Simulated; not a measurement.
In doubt: one-shot GW on d or f shells is unsure (in some of the runs), so the values of those runs are not to be relied on.

The crystal is CuCl (Nantokite).

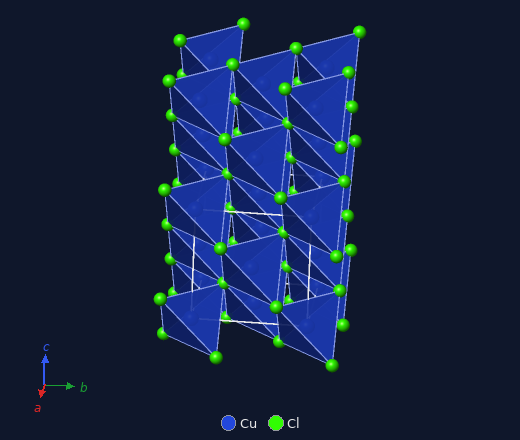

The structure (copper blue, chlorine green). 1×1×2 conventional cells are drawn. Some periodic images of atoms are drawn too.

The database entry behind the starting cell differs from later determinations by our own check (0.1 to 0.3 % short, probably kX units), so it need not match the best structure at ambient conditions.

```cif
data_structure
_symmetry_space_group_name_H-M 'P 1'
_symmetry_Int_Tables_number 1
_cell_length_a 3.8224
_cell_length_b 3.8224
_cell_length_c 3.8224
_cell_angle_alpha 60.000
_cell_angle_beta 60.000
_cell_angle_gamma 60.000
_cell_volume 39.49
loop_
_atom_site_label
_atom_site_type_symbol
_atom_site_fract_x
_atom_site_fract_y
_atom_site_fract_z
_atom_site_occupancy
Cu1 Cu 0.00000 0.00000 0.00000 1
Cl2 Cl 0.25000 0.25000 0.25000 1
```

The cell and positions come from the Crystallography Open Database and are kept as given unless a step says otherwise.

Gaps computed with an electronic-structure code without a self-energy: LDA 0.40 eV, PBE 0.54 eV, HSE06 2.36 eV and DDH-PBE0 2.45 eV. The mean ε∞ by PBE perturbation theory is 5.26.

**Question.** What gap should G0W0 on PBE give (6×6×6 mesh, 253 empty bands, screening to 200 eV, PAW set soft_1 files)?

About 1.61 eV: on its mesh the run moves the gap from 0.54 eV by +1.07 eV. Among the scalar-relativistic levels given, HSE06 is nearest (+0.75 eV). One-shot corrections scale roughly with one over ε∞, here 0.19. Bands and cutoff are finite, so the gap is not at the basis limit. The miss can reach some tenths of an eV and take either sign; the mesh is an error of its own. The 6×6×6 mesh is coarse for this cell (its supercell is 23 Å along the shortest edge). The RPA ε∞ on it, from the PBE start, is 7.16; such meshes misread the long-range screening, most where the gap is narrow. A d shell, filled or nearly so, lies near the gap. One-shot GW converges very slowly in bands there, not always from below, and on a semilocal start the gap tends to come out low; starts rich in exact exchange can overshoot instead. The program marks a band-edge row as in doubt, so the gap is less sure than its digits.

Wall times in the study that this comes from, which may hold more runs than are used here (CuCl, 2 atoms, cutoff 420 eV), all on 1 × NVIDIA H100 80GB HBM3 (shared by up to 6 runs) with 3 threads of AMD EPYC 7R13 (Zen 3), shared host:

| run | level | k-mesh | empty bands | screening cutoff | frequencies | wall time |
| --- | --- | --- | --- | --- | --- | --- |
| SCF and bands | PBE | 8×8×8 | – | – | – | 6.5 s |
| G0W0 | PBE | 6×6×6 | 253 | 200 eV | contour deformation | 24 s |
| SCF and bands | HSE06 | 6×6×6 | – | – | – | 24 s |
| dielectric response | PBE | 6×6×6 | – | – | – | 21 s |
| SCF and bands | LDA | 8×8×8 | – | – | – | 8.5 s |
| SCF and bands | dielectric-dependent PBE0 | 6×6×6 | – | – | – | 34 s |

[Paths, hosts, dates, memory and timing lines, banners, echoed tables and standing remarks are left out of the program output.]

[Logs are printed without paths, hosts, clocks, repeated set-up lines and the standing remarks that a program may print on its own settings, such as how far it seeks lower states.]

[Runs of the session that timed out or met a known fault of the program may be left out.]

[Cells called generated may have been cut or substituted from an entry of the Crystallography Open Database or the Materials Project.]

[Hosts, paths, dates, database ids (printed as entryN), source tags and the programs' standing remarks are cut or masked in the printed files.]
